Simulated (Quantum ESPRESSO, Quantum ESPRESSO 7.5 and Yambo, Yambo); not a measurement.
**TlBr (Pm-3m): G0W0 with Yambo, start to end**

Wanted: ground state, empty states, screening and self-energy for TlBr (Pm-3m).

Main program and level: Quantum ESPRESSO 7.5 and Yambo 5.3.0; PBE and many-body steps on it, plane waves.

### 1. The structure

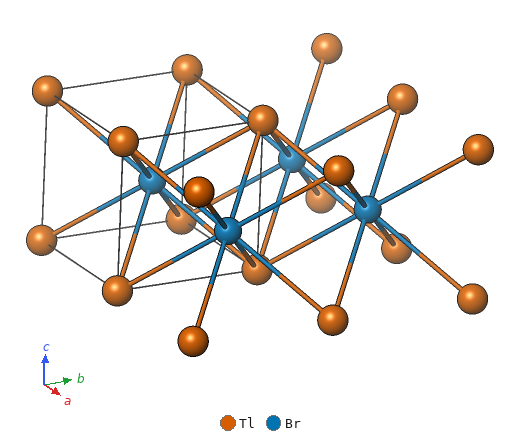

Start, viewed slightly off an axis; thallium orange, bromine blue. 2×2×1 cells are drawn. Some periodic images of atoms are drawn too.

The cell and positions come from the Crystallography Open Database and are kept as given unless a step says otherwise.

### 2. Ground state

This step: Quantum ESPRESSO 7.5; DFT, PBE with spin-orbit coupling, plane waves, norm-conserving pseudopotentials.

The ground-state density comes first.

pw.in reads:

```
&control
  calculation = 'scf'
  prefix = 'x'
  outdir = 'o'
  pseudo_dir = 'pseudo'
/
&system
  ibrav = 0
  nat = 2
  ntyp = 2
  ecutwfc = 76.0
  nbnd = 48
  force_symmorphic = .true.
  noncolin = .true.
  lspinorb = .true.
/
&electrons
  conv_thr = 1e-10
  electron_maxstep = 80
  mixing_beta = 0.5
/
ATOMIC_SPECIES
  Tl 204.38 Tl.upf
  Br 79.904 Br.upf
CELL_PARAMETERS angstrom
  3.9800000000 0.0000000000 0.0000000000
  0.0000000000 3.9800000000 0.0000000000
  0.0000000000 0.0000000000 3.9800000000
ATOMIC_POSITIONS crystal
  Tl 0.0000000000 0.0000000000 0.0000000000
  Br 0.5000000000 0.5000000000 0.5000000000
K_POINTS automatic
  6 6 6 0 0 0
```

The run is started by

```
OMP_NUM_THREADS=1 mpirun -n 4 pw.x -nk 4 -in pw.in > pw.out
```

The program printed:

```text
Program PWSCF v.7.5 starts

     This program is part of the open-source Quantum ESPRESSO suite
     for quantum simulation of materials; please cite
         "P. Giannozzi et al., J. Phys.:Condens. Matter 21 395502 (2009);
         "P. Giannozzi et al., J. Phys.:Condens. Matter 29 465901 (2017);
         "P. Giannozzi et al., J. Chem. Phys. 152 154105 (2020);
     in publications or presentations arising from this work. More details at
     Message from routine setup:
     using ibrav=0 with symmetry is DISCOURAGED, use correct ibrav instead

     G-vector sticks info

     bravais-lattice index     =            0
     lattice parameter (alat)  =       7.5211  a.u.
     unit-cell volume          =     425.4473 (a.u.)^3
     number of atoms/cell      =            2
     number of atomic types    =            2
     number of electrons       =        38.00
     number of Kohn-Sham states=           48
     kinetic-energy cutoff     =      76.0000  Ry
     charge density cutoff     =     304.0000  Ry
     scf convergence threshold =      1.0E-10
     mixing beta               =       0.5000
     number of iterations used =            8  plain     mixing
     Exchange-correlation= PBE
                           (   1   4   3   4   0   0   0)
     Non magnetic calculation with spin-orbit

     celldm(1)=   7.521110  celldm(2)=   0.000000  celldm(3)=   0.000000
     celldm(4)=   0.000000  celldm(5)=   0.000000  celldm(6)=   0.000000

     crystal axes: (cart. coord. in units of alat)
               a(1) = (   1.000000   0.000000   0.000000 )
               a(2) = (   0.000000   1.000000   0.000000 )
               a(3) = (   0.000000   0.000000   1.000000 )

     reciprocal axes: (cart. coord. in units 2 pi/alat)
               b(1) = (  1.000000  0.000000  0.000000 )
               b(2) = (  0.000000  1.000000  0.000000 )
               b(3) = (  0.000000  0.000000  1.000000 )
     Pseudo is Norm-conserving + core correction, Zval = 21.0
     Generated using ONCVPSP code by D. R. Hamann
     Using radial grid of 2130 points, 10 beta functions with:
     Pseudo is Norm-conserving + core correction, Zval = 17.0
     Generated using ONCVPSP code by D. R. Hamann
     Using radial grid of 1110 points, 10 beta functions with:
     Tl               21.00   204.38000     Tl( 1.00)
     Br               17.00    79.90400     Br( 1.00)

     48 Sym. Ops., with inversion, found

   Cartesian axes

     site n.     atom                  positions (alat units)
         1        Tl     tau(   1) = (   0.0000000   0.0000000   0.0000000  )
         2        Br     tau(   2) = (   0.5000000   0.5000000   0.5000000  )

     number of k points=    20
                       cart. coord. in units 2pi/alat
        k(    1) = (   0.0000000   0.0000000   0.0000000), wk =   0.0046296
        k(    2) = (   0.0000000   0.0000000   0.1666667), wk =   0.0277778
        k(    3) = (   0.0000000   0.0000000   0.3333333), wk =   0.0277778
        k(    4) = (   0.0000000   0.0000000  -0.5000000), wk =   0.0138889
        k(    5) = (   0.0000000   0.1666667   0.1666667), wk =   0.0555556
        k(    6) = (   0.0000000   0.1666667   0.3333333), wk =   0.1111111
        k(    7) = (   0.0000000   0.1666667  -0.5000000), wk =   0.0555556
        k(    8) = (   0.0000000   0.3333333   0.3333333), wk =   0.0555556
        k(    9) = (   0.0000000   0.3333333  -0.5000000), wk =   0.0555556
        k(   10) = (   0.0000000  -0.5000000  -0.5000000), wk =   0.0138889
     [... 8 further rows ...]
        k(   19) = (   0.3333333  -0.5000000  -0.5000000), wk =   0.0277778
        k(   20) = (  -0.5000000  -0.5000000  -0.5000000), wk =   0.0046296

     Dense  grid:    38089 G-vectors     FFT dimensions: (  45,  45,  45)

     Initial potential from superposition of free atoms

     starting charge      37.9944, renormalised to      38.0000
     Starting wfcs are   44 randomized atomic wfcs +    4 random wfcs

     per-process dynamical memory:    85.8 Mb

     Self-consistent Calculation

     iteration #  1     ecut=    76.00 Ry     beta= 0.50

     Threshold (ethr) on eigenvalues was too large:
     Diagonalizing with lowered threshold

     total energy              =    -654.58516608 Ry
     estimated scf accuracy    <       0.05396408 Ry

     iteration #  2     ecut=    76.00 Ry     beta= 0.50

     total energy              =    -654.59889475 Ry
     estimated scf accuracy    <       0.00412557 Ry

     iteration #  3     ecut=    76.00 Ry     beta= 0.50

     total energy              =    -654.59951469 Ry
     estimated scf accuracy    <       0.00046239 Ry

     iteration #  4     ecut=    76.00 Ry     beta= 0.50

     total energy              =    -654.59957291 Ry
     estimated scf accuracy    <       0.00001898 Ry

     iteration #  5     ecut=    76.00 Ry     beta= 0.50

     total energy              =    -654.59957699 Ry
     estimated scf accuracy    <       0.00000696 Ry

     iteration #  6     ecut=    76.00 Ry     beta= 0.50

     total energy              =    -654.59957762 Ry
     estimated scf accuracy    <       0.00000354 Ry

     iteration #  7     ecut=    76.00 Ry     beta= 0.50

     total energy              =    -654.59957837 Ry
     estimated scf accuracy    <       0.00000015 Ry

     iteration #  8     ecut=    76.00 Ry     beta= 0.50

     total energy              =    -654.59957839 Ry
     estimated scf accuracy    <          2.7E-09 Ry

     iteration #  9     ecut=    76.00 Ry     beta= 0.50

     End of self-consistent calculation

          k = 0.0000 0.0000 0.0000 (  4729 PWs)   bands (ev):

  -117.5246-117.5246 -77.7633 -77.7633 -57.5537 -57.5537 -57.5537 -57.5537
   -52.6048 -52.6048 -52.6048 -52.6048 -51.5201 -51.5201 -51.5200 -51.5200
   -51.5200 -51.5200  -6.2317  -6.2317  -3.7440  -3.7440  -3.7440  -3.7440
    -1.5953  -1.5953  -1.5953  -1.5953  -1.4765  -1.4765   2.9109   2.9109
     5.8257   5.8257   6.3813   6.3813   6.3813   6.3813  13.2079  13.2079
    14.5582  14.5582  14.5582  14.5582  15.3628  15.3628  15.3628  15.3628

          k = 0.0000 0.0000 0.1667 (  4773 PWs)   bands (ev):

  -117.5246-117.5246 -77.7633 -77.7633 -57.5538 -57.5538 -57.5537 -57.5537
   -52.6048 -52.6048 -52.6048 -52.6048 -51.5201 -51.5201 -51.5200 -51.5200
   -51.5200 -51.5200  -6.1759  -6.1759  -3.7449  -3.7449  -3.7384  -3.7384
    -1.5960  -1.5960  -1.5823  -1.5823  -1.4880  -1.4880   2.6768   2.6768
     5.9720   5.9720   6.4964   6.4964   6.5162   6.5162  12.2382  12.2382
    13.9526  13.9526  14.7267  14.7267  14.9411  14.9411  16.0895  16.0895

          k = 0.0000 0.0000 0.3333 (  4769 PWs)   bands (ev):

  -117.5246-117.5246 -77.7633 -77.7633 -57.5540 -57.5540 -57.5537 -57.5537
   -52.6048 -52.6048 -52.6047 -52.6047 -51.5201 -51.5201 -51.5200 -51.5200
   -51.5199 -51.5199  -6.0590  -6.0590  -3.7468  -3.7468  -3.7288  -3.7288
    -1.6000  -1.6000  -1.5573  -1.5573  -1.5078  -1.5078   2.2297   2.2297
     6.3042   6.3042   6.7452   6.7452   6.9974   6.9974  10.3601  10.3601
    13.0825  13.0825  14.1388  14.1388  15.1783  15.1783  18.3830  18.3831

          k = 0.0000 0.0000-0.5000 (  4748 PWs)   bands (ev):

     [... further k-points ...]

     highest occupied, lowest unoccupied level (ev):     7.5656    8.8171

!    total energy              =    -654.59957840 Ry
     estimated scf accuracy    <          2.6E-11 Ry

     The total energy is the sum of the following terms:
     one-electron contribution =    -372.59602290 Ry
     hartree contribution      =     184.14538622 Ry
     xc contribution           =    -114.63042236 Ry
     ewald contribution        =    -351.51851935 Ry

     convergence has been achieved in   9 iterations

     XML data file, charge density, pseudopotentials, collected wavefunctions

=------------------------------------------------------------------------------=
   JOB DONE.
=------------------------------------------------------------------------------=
```

Wall time 42 s (4 MPI ranks of Arm Neoverse V1, shared host); peak memory 0.62 GiB.

Numbers from this step:

* total energy: -8906.2810 eV
* gap: 1.252 eV
* k of the valence top: 0, 0, -0.5
* k of the conduction bottom: -0.5, -0.5, -0.5
* least direct gap: 1.653 eV

The gap is indirect, with the least direct gap 0.40 eV higher.

### 3. Bands along the symmetry lines

Levels along a band path, at the cheap level, show where the edges lie and whether the meshes to come will hold them.

pw.in reads:

```
&control
  calculation = 'bands'
  prefix = 'x'
  outdir = 'o'
  pseudo_dir = 'pseudo'
/
&system
  ibrav = 0
  nat = 2
  ntyp = 2
  ecutwfc = 76.0
  nbnd = 50
  force_symmorphic = .true.
  noncolin = .true.
  lspinorb = .true.
/
&electrons
  conv_thr = 1e-9
  electron_maxstep = 80
  diago_full_acc = .true.
  diago_thr_init = 5e-6
/
ATOMIC_SPECIES
  Tl 204.38 Tl.upf
  Br 79.904 Br.upf
CELL_PARAMETERS angstrom
  3.9800000000 0.0000000000 0.0000000000
  0.0000000000 3.9800000000 0.0000000000
  0.0000000000 0.0000000000 3.9800000000
ATOMIC_POSITIONS crystal
  Tl 0.0000000000 0.0000000000 0.0000000000
  Br 0.5000000000 0.5000000000 0.5000000000
K_POINTS crystal
  50
  0.00000000 0.00000000 0.00000000 1
  0.00000000 0.06250000 0.00000000 1
  0.00000000 0.12500000 0.00000000 1
  0.00000000 0.18750000 0.00000000 1
  0.00000000 0.25000000 0.00000000 1
  0.00000000 0.31250000 0.00000000 1
  0.00000000 0.37500000 0.00000000 1
  0.00000000 0.43750000 0.00000000 1
  0.00000000 0.50000000 0.00000000 1
  0.06250000 0.50000000 0.00000000 1
  0.12500000 0.50000000 0.00000000 1
  0.18750000 0.50000000 0.00000000 1
  0.25000000 0.50000000 0.00000000 1
  0.31250000 0.50000000 0.00000000 1
  0.37500000 0.50000000 0.00000000 1
  0.43750000 0.50000000 0.00000000 1
  0.50000000 0.50000000 0.00000000 1
  0.43750000 0.43750000 0.00000000 1
  0.37500000 0.37500000 0.00000000 1
  0.31250000 0.31250000 0.00000000 1
  0.25000000 0.25000000 0.00000000 1
  0.18750000 0.18750000 0.00000000 1
  0.12500000 0.12500000 0.00000000 1
  0.06250000 0.06250000 0.00000000 1
  0.00000000 0.00000000 0.00000000 1
  0.06250000 0.06250000 0.06250000 1
  0.12500000 0.12500000 0.12500000 1
  0.18750000 0.18750000 0.18750000 1
  0.25000000 0.25000000 0.25000000 1
  0.31250000 0.31250000 0.31250000 1
  0.37500000 0.37500000 0.37500000 1
  0.43750000 0.43750000 0.43750000 1
  0.50000000 0.50000000 0.50000000 1
  0.43750000 0.50000000 0.43750000 1
  0.37500000 0.50000000 0.37500000 1
  0.31250000 0.50000000 0.31250000 1
  0.25000000 0.50000000 0.25000000 1
  0.18750000 0.50000000 0.18750000 1
  0.12500000 0.50000000 0.12500000 1
  0.06250000 0.50000000 0.06250000 1
  0.00000000 0.50000000 0.00000000 1
  0.50000000 0.50000000 0.50000000 1
  0.50000000 0.50000000 0.43750000 1
  0.50000000 0.50000000 0.37500000 1
  0.50000000 0.50000000 0.31250000 1
  0.50000000 0.50000000 0.25000000 1
  0.50000000 0.50000000 0.18750000 1
  0.50000000 0.50000000 0.12500000 1
  0.50000000 0.50000000 0.06250000 1
  0.50000000 0.50000000 0.00000000 1
```

The program printed:

```text
[banner, memory and clock lines left out]
Program PWSCF v.7.5 starts

     Atomic positions and unit cell read from directory:
     o/x.save/

     Message from routine setup:
     using ibrav=0 with symmetry is DISCOURAGED, use correct ibrav instead

     G-vector sticks info

     bravais-lattice index     =            0
     lattice parameter (alat)  =       7.5211  a.u.
     unit-cell volume          =     425.4473 (a.u.)^3
     number of atoms/cell      =            2
     number of atomic types    =            2
     number of electrons       =        38.00
     number of Kohn-Sham states=           50
     kinetic-energy cutoff     =      76.0000  Ry
     charge density cutoff     =     304.0000  Ry
     Exchange-correlation= PBE
                           (   1   4   3   4   0   0   0)
     Non magnetic calculation with spin-orbit

     celldm(1)=   7.521110  celldm(2)=   0.000000  celldm(3)=   0.000000
     celldm(4)=   0.000000  celldm(5)=   0.000000  celldm(6)=   0.000000

     crystal axes: (cart. coord. in units of alat)
               a(1) = (   1.000000   0.000000   0.000000 )
               a(2) = (   0.000000   1.000000   0.000000 )
               a(3) = (   0.000000   0.000000   1.000000 )

     reciprocal axes: (cart. coord. in units 2 pi/alat)
               b(1) = (  1.000000  0.000000  0.000000 )
               b(2) = (  0.000000  1.000000  0.000000 )
               b(3) = (  0.000000  0.000000  1.000000 )
     Pseudo is Norm-conserving + core correction, Zval = 21.0
     Generated using ONCVPSP code by D. R. Hamann
     Using radial grid of 2130 points, 10 beta functions with:
     Pseudo is Norm-conserving + core correction, Zval = 17.0
     Generated using ONCVPSP code by D. R. Hamann
     Using radial grid of 1110 points, 10 beta functions with:
     Tl               21.00   204.38000     Tl( 1.00)
     Br               17.00    79.90400     Br( 1.00)

     48 Sym. Ops., with inversion, found

   Cartesian axes

     site n.     atom                  positions (alat units)
         1        Tl     tau(   1) = (   0.0000000   0.0000000   0.0000000  )
         2        Br     tau(   2) = (   0.5000000   0.5000000   0.5000000  )

     number of k points=    50
                       cart. coord. in units 2pi/alat
        k(    1) = (   0.0000000   0.0000000   0.0000000), wk =   0.0200000
        k(    2) = (   0.0000000   0.0625000   0.0000000), wk =   0.0200000
        k(    3) = (   0.0000000   0.1250000   0.0000000), wk =   0.0200000
[...]
[... 38 further rows ...]
        k(   49) = (   0.5000000   0.5000000   0.0625000), wk =   0.0200000
        k(   50) = (   0.5000000   0.5000000   0.0000000), wk =   0.0200000

     Dense  grid:    38089 G-vectors     FFT dimensions: (  45,  45,  45)

     The potential is recalculated from file :
     o/x.save/charge-density

     Starting wfcs are   44 randomized atomic wfcs +    6 random wfcs

     Band Structure Calculation

     End of band structure calculation

          k = 0.0000 0.0000 0.0000 (  4729 PWs)   bands (ev):

  -117.5246-117.5246 -77.7633 -77.7633 -57.5537 -57.5537 -57.5537 -57.5537
   -52.6047 -52.6047 -52.6047 -52.6047 -51.5201 -51.5201 -51.5199 -51.5199
   -51.5199 -51.5199  -6.2316  -6.2316  -3.7440  -3.7440  -3.7440  -3.7440
    -1.5953  -1.5953  -1.5953  -1.5953  -1.4765  -1.4765   2.9109   2.9109
[...]
18.7131  18.7132

          k = 0.0000 0.0625 0.0000 (  4773 PWs)   bands (ev):

  -117.5247-117.5247 -77.7633 -77.7633 -57.5537 -57.5537 -57.5537 -57.5537
[...]
18.9756  18.9756

          k = 0.0000 0.1250 0.0000 (  4793 PWs)   bands (ev):

  -117.5247-117.5247 -77.7633 -77.7633 -57.5537 -57.5537 -57.5537 -57.5537
[...]
19.5898  19.5898

[...]
k = 0.5000 0.5000 0.0625 (  4748 PWs)   bands (ev):

  -117.5246-117.5246 -77.7634 -77.7634 -57.5542 -57.5542 -57.5538 -57.5538
[...]
18.2153  18.2153

          k = 0.5000 0.5000 0.0000 (  4780 PWs)   bands (ev):

  -117.5247-117.5247 -77.7634 -77.7634 -57.5542 -57.5542 -57.5538 -57.5538
[...]
4.5145   4.5145   4.5993   4.5993   6.7927   6.7927  11.7596  11.7596
    12.6749  12.6749  14.9889  14.9889  15.2355  15.2355  17.8557  17.8557
    18.0635  18.0635

     XML data file, pseudopotentials, collected wavefunctions
```

It took 29 s on 4 MPI ranks; peak memory 0.41 GiB; 1.9 min of CPU time.

Numbers from this step:

```
gap                        : 1.252 eV
k of the valence top       : 0, 0.5, 0
k of the conduction bottom : 0.5, 0.5, 0.5
least direct gap           : 1.652 eV
```

The gap is 1.252 eV, as in the run before at this level.

Electronic bands along the path, in eV, zero at the top of the highest filled band:

```csv
point,band 35,band 36,band 37,band 38,band 39,band 40,band 41,band 42
Γ,-1.18,-1.18,-1.18,-1.18,5.64,5.64,6.99,6.99
X,-0.68,-0.68,0.00,0.00,1.65,1.65,5.15,5.15
M,-2.97,-2.97,-0.77,-0.77,4.19,4.19,5.11,5.11
Γ,-1.18,-1.18,-1.18,-1.18,5.64,5.64,6.99,6.99
R,-1.85,-1.85,-1.85,-1.85,1.25,1.25,2.44,2.44
X,-0.68,-0.68,0.00,0.00,1.65,1.65,5.15,5.15
jump to R,-1.85,-1.85,-1.85,-1.85,1.25,1.25,2.44,2.44
M,-2.97,-2.97,-0.77,-0.77,4.19,4.19,5.11,5.11
```

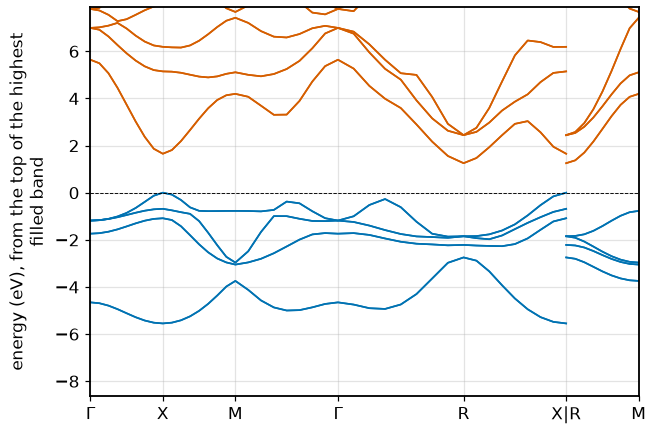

Electronic bands along the path; lines of filled and empty bands in two colours.

(Part 1 of 3 ends here.)

[Paths, hosts, dates, memory and timing lines, banners, echoed tables and standing remarks are left out of the program output.]

[Logs are printed without paths, hosts, clocks, repeated set-up lines and the standing remarks that a program may print on its own settings, such as how far it seeks lower states.]

[Runs of the session that timed out or met a known fault of the program may be left out.]

[Hosts, paths, dates, database ids (printed as entryN), source tags and the programs' standing remarks are cut or masked in the printed files.]
